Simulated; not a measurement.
# Where the states of 1T-GeI₂ monolayer lie

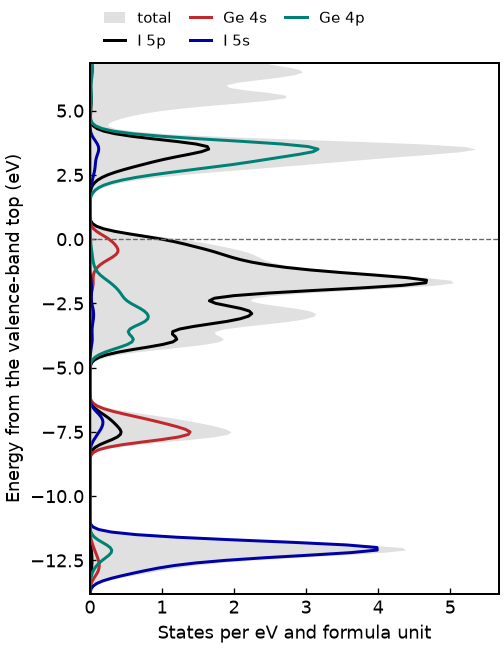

1T-GeI₂ monolayer; a = 4.130 Å in the plane. Computed with PBEsol (a plane-wave cutoff of 420 eV and 6 × 6 × 1 k-points). The curves are smoothed (Gaussian, σ = 0.24 eV). Zero is the top of the valence band.

At the top of the valence band, within 1 eV of its edge, the states are mainly I 5p (80 %) with Ge 4s (17 %). Above the gap of 2.1 eV, the first 1.5 eV of empty states are mostly Ge 4p (64 %) with I 5p (27 %). The tallest filled peak in the plot stands near −1.7 eV and is nearly all I 5p (93 %).

PBEsol as a rule gives too small a gap. The run has no spin–orbit coupling, which matters for I.

Measured cost: 6 s on 4 threads of Arm Neoverse V1, shared host (SCF, states at listed k-points, fields at the nuclei and DOS, PBEsol, GeI2, 3 atoms, k-mesh 6×6×1, cutoff 420 eV).
